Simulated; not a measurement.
**H2I+ (singlet): one geometry, many settings at scale of all distances = 1.100**

What do other methods and options give for H2I+ (singlet) at this geometry, and how long do they take?

Program: an electronic-structure code, Gaussian basis. Level of theory: the settings change from run to run. These are calculated values, not measurements.

8 further runs of the same task are left out: 7 that didn't finish, 1 set aside as unsound or not needed.

## Step 1: The geometry

The geometry derives from a PBE0/def2-TZVP stationary point (not a proven minimum). All distances are scaled together. No spin-orbit coupling is included. Elements past krypton take def2 core potentials.

3 atoms, charge 1, spin multiplicity 1.

Atoms are counted from 1 here; the program's logs count them from 0.

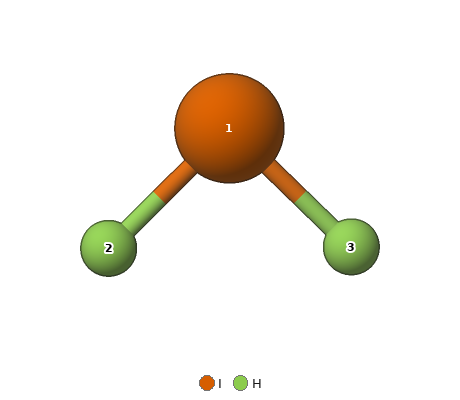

The structure; iodine orange, hydrogen green; atoms are numbered from 1 in the order of the file.

## Step 2: BCCD(T)/def2-SVP

Input file in.yaml:

```yaml
crystal:
  periodic: [false, false, false]
  atoms:
    - {symbol: I, position_ang: [0.000000, -0.019645, 0.000000]}
    - {symbol: H, position_ang: [0.000000, 1.236677, -1.277551]}
    - {symbol: H, position_ang: [0.000000, 1.236729, 1.277500]}
basis:
  gaussian: {orbitals: def2-SVP}
total_charge: 1
magnetization: {spin_polarized: true, initial_magnetization: 0}
hamiltonian: {xc: {name: PBE0}, pseudopotentials: {relativity: scalar}}
correlation: {method: bccd_t, electrons: outside_noble_gas, diis_vectors: 4}
output: {forces: true}
```

The run is started by

```bash
$ dft run in.yaml --threads 1 --pin off --events-out ev --progress --plain --max-ram 2393MiB
```

Standard output (excerpt; [...] marks lines left out):

```text
Functional definition: PBE0
  name "PBE0"
  cite "Adamo & Barone, J. Chem. Phys. 110, 6158 (1999) doi:10.1063/1.478522"
  cite "Perdew, Burke & Ernzerhof, Phys. Rev. Lett. 77, 3865 (1996) doi:10.1103/PhysRevLett.77.3865"
  parent pbe
[...]
436 factors; integrals over basis functions are off by at most 8.4e-4 eV
[...]
mean field -8123.54461139 eV, -298.5347581323 hartree, gradient 6.3e-6 eV, S^2 0.000000; 0 other end points of the search recorded, 0 dependent functions left out
9 core orbitals not correlated: weight in the atoms' cores, before any rotation towards them, 1.000 or more for the frozen orbitals, at most 0.000 for the correlated occupied ones
reference -8093.78251414 eV, -297.4410212318 hartree; 4, 4 occupied and 23, 23 virtual orbitals, 436 factors
second order -3.28598448 eV of doubles, -0.11219346 eV of singles
cycle   1  -3.74267609 eV  change   -3.5e-1 eV  update   5.0e-2
[...]
cycle  10  -3.91116647 eV  change   -2.0e-6 eV  update   1.4e-6
perturbative correction -0.08690089 eV, -0.0031935487 hartree
[...]
Total energy: -8097.78058150 eV, -297.5879474973 hartree
Relativity: scalar
Atom 0 at     0.000000    -0.019645     0.000000 Å, force     0.000000     2.874049    -0.000058 eV/Å
Atom 1 at     0.000000     1.236677    -1.277551 Å, force    -0.000000    -1.436994     1.492726 eV/Å
Atom 2 at     0.000000     1.236729     1.277500 Å, force     0.000000    -1.437055    -1.492668 eV/Å
Dipole moment:    -0.000000     0.362971    -0.000007 e Å
```

Wall time 4.7 s (1 thread of Arm Neoverse N1, shared host).

From the report: ⟨S²⟩ of the determinant 0.000 (pure singlet: 0.00); correlation -3.9981 eV; largest double amplitude 0.08.

## Step 3: CCSDT/def2-SVP

Input file in.yaml:

```yaml
crystal:
  periodic: [false, false, false]
  atoms:
    - {symbol: I, position_ang: [0.000000, -0.019645, 0.000000]}
    - {symbol: H, position_ang: [0.000000, 1.236677, -1.277551]}
    - {symbol: H, position_ang: [0.000000, 1.236729, 1.277500]}
basis:
  gaussian: {orbitals: def2-SVP}
total_charge: 1
magnetization: {spin_polarized: false}
hamiltonian: {xc: {name: PBE}}
correlation: {method: ccsdt, electrons: outside_noble_gas}
scf: {lower_state_search: off}
```

The command is unchanged.

Standard output (excerpt; [...] marks lines left out):

```text
Functional definition: PBE
  name "PBE"
  cite "Perdew, Burke & Ernzerhof, Phys. Rev. Lett. 77, 3865 (1996) doi:10.1103/PhysRevLett.77.3865"
  parent pbe
[...]
749 factors; integrals over basis functions are off by at most 1.3e-7 eV
[...]
mean field -8122.97493091 eV, -298.5138227608 hartree, gradient 5.3e-6 eV, S^2 0.000000; 0 other end points of the search recorded, 0 dependent functions left out
9 core orbitals not correlated: weight in the atoms' cores, before any rotation towards them, 1.000 or more for the frozen orbitals, at most 0.000 for the correlated occupied ones
reference -8093.64436411 eV, -297.4359443119 hartree; 4, 4 occupied and 23, 23 virtual orbitals, 749 factors
second order -3.33592899 eV of doubles, -0.19418275 eV of singles
cycle   1  -3.85251482 eV  change   -3.3e-1 eV  update   5.6e-2
[...]
cycle  11  -4.11411170 eV  change   -5.9e-7 eV  update   5.8e-7
Total energy: -8097.75847581 eV, -297.5871351281 hartree
Checks for a lower state left out: stability, starts, cluster_reference, orbital_swaps, neighbouring_geometries, increment
```

Run time: 1.8 s. Hardware: 1 thread of Arm Neoverse N1, shared host.

From the report: correlation -4.1141 eV; T1 0.016; largest double amplitude 0.09. The orbitals are Kohn-Sham ones, so correlation energy and T1 don't compare with those on Hartree-Fock orbitals.

## Step 4: CISD/def2-SVPD

Input file in.yaml:

```yaml
crystal:
  periodic: [false, false, false]
  atoms:
    - {symbol: I, position_ang: [0.000000, -0.019645, 0.000000]}
    - {symbol: H, position_ang: [0.000000, 1.236677, -1.277551]}
    - {symbol: H, position_ang: [0.000000, 1.236729, 1.277500]}
basis:
  gaussian: {orbitals: def2-SVPD, point_charges: [{charge: -1.00, position_ang: [4.249, 0.850, 0.595]}]}
total_charge: 1
correlation: {active_space: {ras: {orbitals: [4, 0, 38], electrons: 8, max_holes: 2, max_particles: 2}, fixed_orbitals: true}}
```

Same command.

Standard output:

```text
Functional definition: HF
  name "HF"
  cite "Fock, Z. Phys. 61, 126 (1930) doi:10.1007/BF01340294"
  parent pbe
  exchange = exact_x
  correlation = 0
600 factors; integrals over basis functions are off by at most 6.4e-4 eV
mean field evaluation 1: about -8096.4195 eV, gradient 1.3e1 eV
mean field evaluation 2: about -8096.4216 eV, gradient 1.3e1 eV
mean field evaluation 4: about -8097.1970 eV, gradient 1.2e0 eV
mean field evaluation 8: about -8097.2092 eV, gradient 2.1e-3 eV
mean field -8097.20919300 eV, -297.5669493570 hartree, gradient 8.6e-7 eV, S^2 0.000000; 0 other end points of the search recorded, 0 dependent functions left out
reference -8097.20919300 eV, -297.5669493570 hartree; 13, 13 occupied and 38, 38 virtual orbitals, 600 factors
state -8100.93019319 eV, -297.7036935920 hartree
Total energy: -8100.93019319 eV, -297.7036935920 hartree
```

Run time: 1.5 s. Hardware: 1 thread of Arm Neoverse N1, shared host.

From the report: 31,845 determinants.

## Step 5: CISD/def2-mTZVP

Input file in.yaml:

```yaml
crystal:
  periodic: [false, false, false]
  atoms:
    - {symbol: I, position_ang: [0.000000, -0.019645, 0.000000]}
    - {symbol: H, position_ang: [0.000000, 1.236677, -1.277551]}
    - {symbol: H, position_ang: [0.000000, 1.236729, 1.277500]}
basis:
  gaussian: {orbitals: def2-mTZVP}
total_charge: 1
hamiltonian: {pseudopotentials: {relativity: scalar}}
correlation: {active_space: {ras: {orbitals: [4, 0, 29], electrons: 8, max_holes: 2, max_particles: 2}, fixed_orbitals: true}}
output: {forces: true}
```

Launched as before.

Standard output (excerpt; [...] marks lines left out):

```text
Functional definition: HF
  name "HF"
  cite "Fock, Z. Phys. 61, 126 (1930) doi:10.1007/BF01340294"
  parent pbe
[...]
408 factors; integrals over basis functions are off by at most 2.1e-4 eV
[...]
mean field -8091.61265988 eV, -297.3612805585 hartree, gradient 4.5e-6 eV, S^2 0.000000; 0 other end points of the search recorded, 0 dependent functions left out
reference -8091.61265988 eV, -297.3612805585 hartree; 13, 13 occupied and 29, 29 virtual orbitals, 408 factors
state -8095.23021504 eV, -297.4942232585 hartree
[...]
Total energy: -8095.23021504 eV, -297.4942232585 hartree
Relativity: scalar
Atom 0 at     0.000000    -0.019645     0.000000 Å, force     0.000000     2.368537    -0.000048 eV/Å
Atom 1 at     0.000000     1.236677    -1.277551 Å, force    -0.000000    -1.184243     1.250613 eV/Å
Atom 2 at     0.000000     1.236729     1.277500 Å, force    -0.000000    -1.184294    -1.250565 eV/Å
Dipole moment:    -0.000000     0.342752    -0.000007 e Å
```

Run time: 2.1 s. Hardware: 1 thread of Arm Neoverse N1, shared host.

From the report: 4,981 determinants.

## Step 6: CCSDT(Q)/B/def2-SVP

Input file in.yaml:

```yaml
crystal:
  periodic: [false, false, false]
  atoms:
    - {symbol: I, position_ang: [0.000000, -0.019645, 0.000000]}
    - {symbol: H, position_ang: [0.000000, 1.236677, -1.277551]}
    - {symbol: H, position_ang: [0.000000, 1.236729, 1.277500]}
basis:
  gaussian: {orbitals: def2-SVP, fitting: {mean_field: def2-universal-jkfit}}
total_charge: 1
magnetization: {spin_polarized: false}
hamiltonian: {xc: {name: r2SCAN}}
correlation: {method: ccsdt_q_b, electrons: outside_noble_gas}
scf: {omitted_lower_state_checks: [cluster_reference]}
```

Launched as before.

Standard output (excerpt; [...] marks lines left out):

```text
Functional definition: r2SCAN
  name "r2SCAN"
  cite "Furness, Kaplan, Ning, Perdew & Sun, J. Phys. Chem. Lett. 11, 8208 (2020) doi:10.1021/acs.jpclett.0c02405"
  cite "Furness, Kaplan, Ning, Perdew & Sun, J. Phys. Chem. Lett. 11, 9248 (2020) doi:10.1021/acs.jpclett.0c03077"
  parent r2scan
[...]
254 factors; integrals over basis functions are off by at most 4.5e-1 eV
[...]
mean field -8126.34494722 eV, -298.6376685758 hartree, gradient 5.5e-7 eV, S^2 0.000000; 0 other end points of the search recorded, 0 dependent functions left out
9 core orbitals not correlated: weight in the atoms' cores, before any rotation towards them, 1.000 or more for the frozen orbitals, at most 0.000 for the correlated occupied ones
reference -8093.70828406 eV, -297.4382933267 hartree; 4, 4 occupied and 23, 23 virtual orbitals, 254 factors
second order -3.30792376 eV of doubles, -0.15395727 eV of singles
cycle   1  -3.79481517 eV  change   -3.4e-1 eV  update   5.6e-2
[...]
cycle  11  -4.05819334 eV  change   -5.5e-7 eV  update   6.1e-7
perturbative correction -0.00600566 eV, -0.0002207040 hartree
Total energy: -8097.77248306 eV, -297.5876498850 hartree
Checks for a lower state left out: cluster_reference
```

Run time: 3.5 s. Hardware: 1 thread of Arm Neoverse N1, shared host.

From the report: correlation -4.0642 eV; T1 0.014; largest double amplitude 0.09. The orbitals are Kohn-Sham ones, so correlation energy and T1 don't compare with those on Hartree-Fock orbitals.

## Step 7: The runs in one table

Where basis and cores are those of an earlier RCCSDTQ/def2-SVP run (-8097.8424 eV), and the state is the same kind, the miss against it is given.

```csv
level,correlated,functions,energy (eV),from RCCSDTQ (meV),time
"BCCD(T)/def2-SVP (on PBE0 orbitals, relativity set)",outside noble gas,36,-8097.7806,,4.7 s
CCSDT/def2-SVP (on PBE orbitals),outside noble gas,36,-8097.7585,84.0,1.8 s
CISD/def2-SVPD (beside a point charge),outside noble gas,51,-8100.9302,,1.5 s
CISD/def2-mTZVP (relativity set),outside noble gas,42,-8095.2302,,2.1 s
CCSDT(Q)/B/def2-SVP (on r2SCAN orbitals),outside noble gas,36,-8097.7725,69.9,3.5 s
```

## Step 8: What came out

| quantity | value |
| --- | --- |
| runs | 5 |
| quickest | CISD/def2-SVPD (beside a point charge), 1.5 s |
| slowest | BCCD(T)/def2-SVP (on PBE0 orbitals, relativity set), 4.7 s |

In words: Total energies in different bases, with other cores or another treatment of relativity can't be set against each other. BCCD(T)/def2-SVP (on PBE0 orbitals, relativity set) took 3 times as long as CISD/def2-SVPD (beside a point charge); the jobs differ in more than the method. Among the correlated runs with a miss given, it spans +70 to +84 meV. Cores frozen from Kohn-Sham orbitals shift the total energy.
